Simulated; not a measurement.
## Geometry relaxation, with input and output: W2Si5 (part 1 of 2)

System: W2Si5 (slab, 7 atoms in the cell).
Method: DFT PBEsol, scalar-relativistic, plane waves, PAW, no spin polarisation.

The structure derives from an entry of the Crystallography Open Database. The input holds or restrains some coordinates. Forces given for the steps count only the free coordinates. It belongs to a series of runs on one base structure; here: Si put at a top Si site.

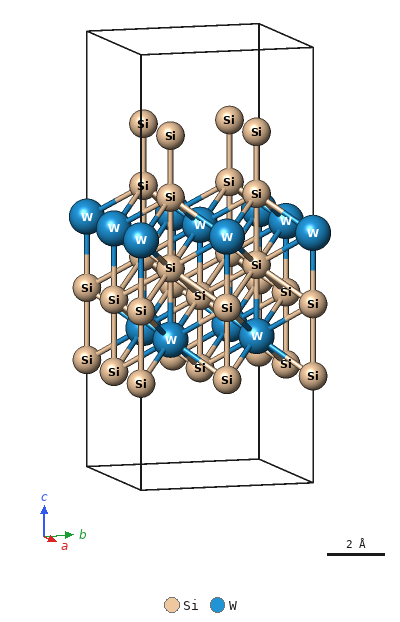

**Figure 1.** The structure as given in the input (ball-and-stick view of the 2 × 2 repeat of the cell, with the vacuum cut short, seen slightly off an axis). An atom can appear more than once, as a periodic image. Near neighbours in the periodic cell (some may lie outside the picture): Si has 1 Si at 2.59 Å and 4 W at 2.61 Å; W has 9 Si at 2.55 to 2.61 Å; Si has 5 Si at 2.54 to 2.59 Å and 5 W at 2.55 to 2.61 Å; Si has 2 Si at 2.22 to 2.54 Å and 4 W at 2.59 Å; Si has 1 Si at 2.22 Å.

## Input
```yaml
crystal:
  lattice:
    - [3.2024995635, 0.0, 0.0]
    - [0.0, 3.2024995635, 0.0]
    - [0.0, 0.0, 25.4948902206]
  atoms:
    - { symbol: Si, position: [0.0, 0.0, 0.3334001412] }
    - { symbol: W, position: [0.5, 0.5, 0.3841362679] }
    - { symbol: Si, position: [0.0, 0.0, 0.4348723945] }
    - { symbol: Si, position: [0.5, 0.5, 0.4844341095] }
    - { symbol: W, position: [0.0, 0.0, 0.5348591195] }
    - { symbol: Si, position: [0.5, 0.5, 0.5841633354] }
    - { symbol: Si, position: [0.5, 0.5, 0.6712396076] }
basis:
  ecutwfc: 420
kpoints:
  mp_grid: { grid: [9, 9, 1] }
hamiltonian:
  xc: pbesol
scf:
  occupations: { method: gaussian, width: 0.1 }
output:
  forces: true
  eigenvalues: true
  write_density: true
  write_potential: true
  elf: true
  volumetric_format: npy
relax:
  adjacent_minimum: "off"
  f_tol: 0.03
  max_steps: 70
  constraints: [{ sites: [0, 1, 2] }]
efield:
  axis: 3
  dipole_correction: true
  ramp_width: 0.04
```

Hardware: 2 threads of Intel Xeon (Granite Rapids), 32 GiB of memory available, shared host.

Launch command:
```bash
dft run input.yaml --threads 2 --pin off --max-ram 5120MiB --backend cpu --events-out ev --progress --plain --runs-dir out
```

## Output
```
Engine: dft, x86_64-unknown-linux-gnu
Pseudopotentials: kind: paw
Pseudopotential: Si, paw, valence charge 4, recommended cutoff 420 eV (normal), Si.paw
Pseudopotential: W, paw, valence charge 14, recommended cutoff 420 eV (normal), W.paw
Functional definition: PBEsol
  exchange = pbesol_x
  correlation = pbesol_c
Crystal: 7 atoms, lattice volume = 261.476 Å³
Basis set: ecut = 420 eV, 5133 PW (Γ), exchange–correlation on 48×48×360 points (8 copies of the dense FFT grid, shifted against one another)
Bands: 31, of which v1, the nominal top of the filled ones, is band 24 counted from 1 (23 counted from 0)
Symmetry: 8 space group operations
Space group: P4mm (ITA 99), of the structure as read, at distance tolerance 6.4e-5 Å
k-points: 15 of 81
Non-local potential: Si, projectors of the file, l = 0: 2, l = 1: 2, l = 2: 2
Non-local potential: W, projectors of the file, l = 0: 3, l = 1: 2, l = 2: 2, l = 3: 1
PAW form: soft (Blöchl's): semilocal exchange-correlation on the pseudo side does not see the compensation charge
PAW frozen core: Si, regenerated for the run's functional, and the local potential with it (the file was generated under x = pbe(κ = 0.804, μ = 0.2195149727645171), c = pbe(β = 0.06672455060314922))
PAW frozen core: W, regenerated for the run's functional, and the local potential with it (the file was generated under x = pbe(κ = 0.804, μ = 0.2195149727645171), c = pbe(β = 0.06672455060314922))
PAW one-centre angular grid: Si, 110 points (default); XC on 64 Gauss nodes
PAW one-centre angular grid: W, 590 points (default); XC on 64 Gauss nodes
Initial density: superposition of atomic densities (neutral atoms: chi_scale 0, normalization atom), corrected by the library's trained network
Initial wavefunctions: pseudopotential atomic-orbital guess
Functional: x = pbesol(κ = 0.804, μ = 0.12345679012345678), c = pbesol(β = 0.046)
SCF iter   1: F=—  HF=-23619.060619 eV  |F-HF|=—  |Δ(HF+E_count)|=         —  Δρ=5.47e-3  dr2=8.58e-1  ethr=1.77e-3  p=-0.030 e·Å  D=-2.06e-2 V/Å  ΔV_dip=0.53 eV  dr2_dipole=1.08e-2  V_vac-E_F(+/−)=5.73/5.20 eV  ⟨swp⟩=10.9  Hψ=3042  notcnv=0
efield: sawtooth ramp at fractional position 0.9823 (placed from the atoms, in the widest stretch of the axis that holds none; the zero of the levels goes with the place), width 0.0400; the density the first Hamiltonian is built on has a dipole p = -0.030 e·Å; the dipole correction subtracts the counter field D = -2.06e-2 V/Å, which shifts the + side's vacuum level by +0.53 eV against the − side's; the planar-averaged density in the ramp window peaks in size at 2.5e-5 e/Å³
preconditioner: auto → LDOS  [metal: Δε(μ)=0.071 eV  Ē_g=6.719 eV  σ=0.100 eV  W_gap=0.39  n_scr=36 (ndim 8)  ℏωp=13.0 eV  f_vac=0.515  D(μ)=3.32/eV (n_scr^D=12)  β→1.0]
SCF iter   2: F=—  HF=-23619.032055 eV  |F-HF|=—  |Δ(HF+E_count)|=   2.86e-2  Δρ=2.88e-3  dr2=2.57e-1  ethr=1.77e-3  p=-0.044 e·Å  D=-3.03e-2 V/Å  ΔV_dip=0.77 eV  dr2_dipole=4.38e-3  V_vac-E_F(+/−)=5.23/4.46 eV  ⟨swp⟩=2.3  Hψ=651  notcnv=0  defer=28
SCF iter   3: F=—  HF=-23619.015562 eV  |F-HF|=—  |Δ(HF+E_count)|=   1.65e-2  Δρ=5.64e-4  dr2=1.98e-3  ethr=5.35e-4  p=-0.043 e·Å  D=-2.98e-2 V/Å  ΔV_dip=0.76 eV  dr2_dipole=3.50e-4  V_vac-E_F(+/−)=5.37/4.61 eV  ⟨swp⟩=2.0  Hψ=540  notcnv=0  defer=32
SCF iter   4: F=—  HF=-23619.017076 eV  |F-HF|=—  |Δ(HF+E_count)|=   1.51e-3  Δρ=1.96e-4  dr2=6.72e-4  ethr=4.11e-6  p=-0.044 e·Å  D=-3.02e-2 V/Å  ΔV_dip=0.77 eV  dr2_dipole=1.46e-5  V_vac-E_F(+/−)=5.36/4.58 eV  ⟨swp⟩=3.3  Hψ=996  notcnv=0  defer=20
SCF iter   5: F=—  HF=-23619.017059 eV  |F-HF|=—  |Δ(HF+E_count)|=   1.70e-5  Δρ=1.23e-4  dr2=2.00e-4  ethr=1.40e-6  p=-0.045 e·Å  D=-3.11e-2 V/Å  ΔV_dip=0.79 eV  dr2_dipole=3.11e-5  V_vac-E_F(+/−)=5.36/4.57 eV  ⟨swp⟩=2.2  Hψ=652  notcnv=0  defer=20
SCF iter   6: F=—  HF=-23619.017043 eV  |F-HF|=—  |Δ(HF+E_count)|=   1.61e-5  Δρ=5.32e-5  dr2=3.13e-5  ethr=4.17e-7  p=-0.045 e·Å  D=-3.12e-2 V/Å  ΔV_dip=0.80 eV  dr2_dipole=1.35e-6  V_vac-E_F(+/−)=5.35/4.56 eV  ⟨swp⟩=2.3  Hψ=521  notcnv=0  defer=20
SCF iter   7: F=-23619.017039 eV  HF=-23619.017041 eV  |F-HF|=1.35e-6  |Δ(HF+E_count)|=   2.41e-6  Δρ=1.13e-5  dr2=1.45e-6  ethr=4.69e-8  p=-0.045 e·Å  D=-3.14e-2 V/Å  ΔV_dip=0.80 eV  dr2_dipole=2.85e-7  V_vac-E_F(+/−)=5.35/4.55 eV  ⟨swp⟩=27.1  Hψ=5737  notcnv=0
SCF 1 converged in 7 iterations: F = -23619.017039 eV  dr2 = 1.45e-6
  Residual-converged pass: ⟨swp⟩=1.0  Hψ=525  notcnv=0  max |occ|·‖R‖ = 7.1e-9 eV (tolerance 1.0e-8 eV)  dr2=1.45e-6  dr2_onsite=8.46e-9  max |Δocc| = 5.0e-11
  greatest PAW one-centre occupation: 1.000 electrons in one spin orbital (limit 2), on the W atom at site 4 (counted from 0), in its partial waves of l = 0
relax step   1: F+E_penalty+E_count = -23619.01703942 eV  Δ(F+E_penalty+E_count) = +0.000e0 eV  max|allowed force component| = 1.212e0 eV/Å  Δτ_max = 0.0000 Å  (7 SCF iters, dr2 threshold 2.25e-5 eV, accepted)
Initial density: handed on by an earlier stage of this run
Initial wavefunctions: those handed on with the density
iter 1 solved again at ethr=7.03e-4 eV; its pass at ethr=3.10e-3 eV (dr2=3.37e-1 eV) is discarded
SCF iter   1: F=—  HF=-23619.144616 eV  |F-HF|=—  |Δ(HF+E_count)|=         —  Δρ=4.53e-3  dr2=3.12e-1  ethr=7.03e-4  p=-0.045 e·Å  D=-3.14e-2 V/Å  ΔV_dip=0.80 eV  dr2_dipole=8.71e-2  V_vac-E_F(+/−)=5.31/4.51 eV  ⟨swp⟩=1.9  Hψ=1776  notcnv=0  defer=32
efield: sawtooth ramp at fractional position 0.9823 (handed on by an earlier solve), width 0.0400; the density the first Hamiltonian is built on has a dipole p = -0.045 e·Å; the dipole correction subtracts the counter field D = -3.14e-2 V/Å, which shifts the + side's vacuum level by +0.80 eV against the − side's; the planar-averaged density in the ramp window peaks in size at 1.9e-6 e/Å³
preconditioner: auto → LDOS  [metal: Δε(μ)=0.035 eV  Ē_g=6.659 eV  σ=0.100 eV  W_gap=0.19  n_scr=36 (ndim 8)  ℏωp=13.0 eV  f_vac=0.508  D(μ)=4.29/eV (n_scr^D=12)  β→1.0]
SCF iter   2: F=—  HF=-23619.121089 eV  |F-HF|=—  |Δ(HF+E_count)|=   2.35e-2  Δρ=1.21e-3  dr2=1.95e-2  ethr=6.51e-4  p=-0.040 e·Å  D=-2.75e-2 V/Å  ΔV_dip=0.70 eV  dr2_dipole=1.59e-3  V_vac-E_F(+/−)=5.26/4.56 eV  ⟨swp⟩=2.3  Hψ=704  notcnv=0  defer=32
SCF iter   3: F=—  HF=-23619.119705 eV  |F-HF|=—  |Δ(HF+E_count)|=   1.38e-3  Δρ=5.28e-4  dr2=5.15e-3  ethr=4.07e-5  p=-0.040 e·Å  D=-2.80e-2 V/Å  ΔV_dip=0.71 eV  dr2_dipole=6.44e-4  V_vac-E_F(+/−)=5.27/4.55 eV  ⟨swp⟩=2.3  Hψ=736  notcnv=0  defer=32
SCF iter   4: F=—  HF=-23619.119038 eV  |F-HF|=—  |Δ(HF+E_count)|=   6.67e-4  Δρ=8.38e-5  dr2=1.13e-4  ethr=1.07e-5  p=-0.040 e·Å  D=-2.74e-2 V/Å  ΔV_dip=0.70 eV  dr2_dipole=2.17e-5  V_vac-E_F(+/−)=5.25/4.55 eV  ⟨swp⟩=2.4  Hψ=717  notcnv=0  defer=32
SCF iter   5: F=-23619.119027 eV  HF=-23619.119032 eV  |F-HF|=5.33e-6  |Δ(HF+E_count)|=   5.86e-6  Δρ=2.62e-5  dr2=6.93e-6  ethr=1.91e-7  p=-0.039 e·Å  D=-2.73e-2 V/Å  ΔV_dip=0.70 eV  dr2_dipole=3.12e-7  V_vac-E_F(+/−)=5.25/4.55 eV  ⟨swp⟩=24.9  Hψ=5894  notcnv=0
SCF 2 converged in 5 iterations: F = -23619.119027 eV  dr2 = 6.93e-6
relax step   2: F+E_penalty+E_count = -23619.11902672 eV  Δ(F+E_penalty+E_count) = -1.020e-1 eV  max|allowed force component| = 3.804e-1 eV/Å  Δτ_max = 0.1605 Å  (5 SCF iters, dr2 threshold 9.18e-5 eV, accepted)
SCF iter   1: F=—  HF=-23619.130307 eV  |F-HF|=—  |Δ(HF+E_count)|=         —  Δρ=1.57e-3  dr2=1.48e-2  ethr=9.78e-4  p=-0.039 e·Å  D=-2.73e-2 V/Å  ΔV_dip=0.70 eV  dr2_dipole=2.28e-3  V_vac-E_F(+/−)=5.23/4.54 eV  ⟨swp⟩=2.7  Hψ=933  notcnv=0  defer=30
efield: sawtooth ramp at fractional position 0.9823 (handed on by an earlier solve), width 0.0400; the density the first Hamiltonian is built on has a dipole p = -0.039 e·Å; the dipole correction subtracts the counter field D = -2.73e-2 V/Å, which shifts the + side's vacuum level by +0.70 eV against the − side's; the planar-averaged density in the ramp window peaks in size at 2.3e-6 e/Å³
preconditioner: auto → LDOS  [metal: Δε(μ)=0.024 eV  Ē_g=6.629 eV  σ=0.100 eV  W_gap=0.13  n_scr=36 (ndim 8)  ℏωp=13.0 eV  f_vac=0.506  D(μ)=4.06/eV (n_scr^D=12)  β→1.0]
SCF iter   2: F=—  HF=-23619.128837 eV  |F-HF|=—  |Δ(HF+E_count)|=   1.47e-3  Δρ=4.23e-4  dr2=1.58e-3  ethr=3.08e-5  p=-0.038 e·Å  D=-2.65e-2 V/Å  ΔV_dip=0.68 eV  dr2_dipole=1.61e-4  V_vac-E_F(+/−)=5.23/4.56 eV  ⟨swp⟩=2.1  Hψ=795  notcnv=0  defer=30
SCF iter   3: F=—  HF=-23619.128627 eV  |F-HF|=—  |Δ(HF+E_count)|=   2.10e-4  Δρ=1.67e-4  dr2=3.40e-4  ethr=3.28e-6  p=-0.038 e·Å  D=-2.63e-2 V/Å  ΔV_dip=0.67 eV  dr2_dipole=8.21e-6  V_vac-E_F(+/−)=5.22/4.55 eV  ⟨swp⟩=2.1  Hψ=691  notcnv=0  defer=30
SCF iter   4: F=-23619.128570 eV  HF=-23619.128570 eV  |F-HF|=5.91e-7  |Δ(HF+E_count)|=   5.78e-5  Δρ=2.71e-5  dr2=2.30e-6  ethr=1.88e-8  p=-0.038 e·Å  D=-2.63e-2 V/Å  ΔV_dip=0.67 eV  dr2_dipole=1.67e-7  V_vac-E_F(+/−)=5.23/4.55 eV  ⟨swp⟩=23.1  Hψ=6063  notcnv=0
SCF 3 converged in 4 iterations: F = -23619.128570 eV  dr2 = 2.30e-6
relax step   3: F+E_penalty+E_count = -23619.12857028 eV  Δ(F+E_penalty+E_count) = -9.544e-3 eV  max|allowed force component| = 5.701e-2 eV/Å  Δτ_max = 0.0636 Å  (4 SCF iters, dr2 threshold 9.05e-6 eV, accepted)
SCF iter   1: F=—  HF=-23619.128765 eV  |F-HF|=—  |Δ(HF+E_count)|=         —  Δρ=1.71e-4  dr2=9.49e-4  ethr=1.51e-6  p=-0.038 e·Å  D=-2.63e-2 V/Å  ΔV_dip=0.67 eV  dr2_dipole=3.12e-4  V_vac-E_F(+/−)=5.22/4.55 eV  ⟨swp⟩=2.7  Hψ=964  notcnv=0
efield: sawtooth ramp at fractional position 0.9823 (handed on by an earlier solve), width 0.0400; the density the first Hamiltonian is built on has a dipole p = -0.038 e·Å; the dipole correction subtracts the counter field D = -2.63e-2 V/Å, which shifts the + side's vacuum level by +0.67 eV against the − side's; the planar-averaged density in the ramp window peaks in size at 2.2e-6 e/Å³
preconditioner: auto → LDOS  [metal: Δε(μ)=0.028 eV  Ē_g=6.633 eV  σ=0.100 eV  W_gap=0.16  n_scr=36 (ndim 8)  ℏωp=13.0 eV  f_vac=0.506  D(μ)=4.10/eV (n_scr^D=12)  β→1.0]
SCF iter   2: F=—  HF=-23619.128729 eV  |F-HF|=—  |Δ(HF+E_count)|=   3.57e-5  Δρ=7.69e-5  dr2=1.52e-4  ethr=1.51e-6  p=-0.038 e·Å  D=-2.61e-2 V/Å  ΔV_dip=0.67 eV  dr2_dipole=2.54e-5  V_vac-E_F(+/−)=5.22/4.55 eV  ⟨swp⟩=2.1  Hψ=682  notcnv=0
SCF iter   3: F=—  HF=-23619.128718 eV  |F-HF|=—  |Δ(HF+E_count)|=   1.16e-5  Δρ=2.13e-5  dr2=7.35e-6  ethr=3.17e-7  p=-0.038 e·Å  D=-2.62e-2 V/Å  ΔV_dip=0.67 eV  dr2_dipole=7.75e-7  V_vac-E_F(+/−)=5.22/4.55 eV  ⟨swp⟩=2.2  Hψ=668  notcnv=0
SCF iter   4: F=—  HF=-23619.128746 eV  |F-HF|=—  |Δ(HF+E_count)|=   2.78e-5  Δρ=5.25e-6  dr2=1.78e-7  ethr=1.53e-8  p=-0.038 e·Å  D=-2.61e-2 V/Å  ΔV_dip=0.67 eV  dr2_dipole=2.07e-8  V_vac-E_F(+/−)=5.22/4.55 eV  ⟨swp⟩=2.6  Hψ=655  notcnv=0
SCF iter   5: F=-23619.128746 eV  HF=-23619.128746 eV  |F-HF|=2.08e-8  |Δ(HF+E_count)|=   7.36e-8  Δρ=1.75e-6  dr2=9.97e-9  ethr=2.08e-10  p=-0.038 e·Å  D=-2.61e-2 V/Å  ΔV_dip=0.67 eV  dr2_dipole=1.06e-10  V_vac-E_F(+/−)=5.22/4.55 eV  ⟨swp⟩=19.1  Hψ=4479  notcnv=0
SCF 4 converged in 5 iterations: F = -23619.128746 eV  dr2 = 9.97e-9
relax step   4: F+E_penalty+E_count = -23619.12874563 eV  Δ(F+E_penalty+E_count) = -1.754e-4 eV  max|allowed force component| = 7.715e-3 eV/Å  Δτ_max = 0.0037 Å  (5 SCF iters, accepted)
```

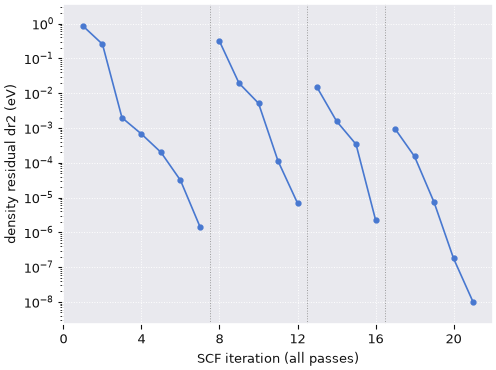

**Figure 2.** Convergence of the self-consistent field: density residual dr2 against the SCF iteration. The dotted lines part the SCF passes of the relaxation: geometry steps, rejected trials and re-solves on a re-selected basis. The passes take 7, 5, 4 and 5 iterations.

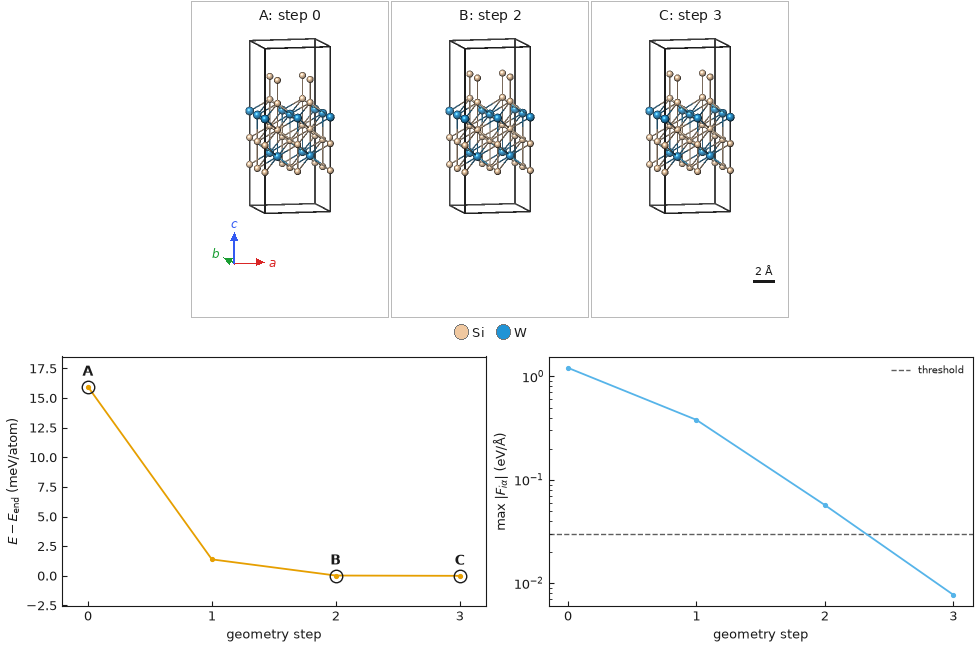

**Figure 3.** Frames of the restrained relaxation (ball-and-stick view of the 2 × 2 repeat of the cell, with the vacuum cut short, seen slightly off an axis) above the curves, on which the letters mark them (the first geometry is step 0 here and step 1 in the log).

Run time: the PBEsol relaxation behind this (7 atoms in its input) took 15 s on 2 threads of Intel Xeon 6975P-C (Granite Rapids). The machine was shared, and the program was a development build.
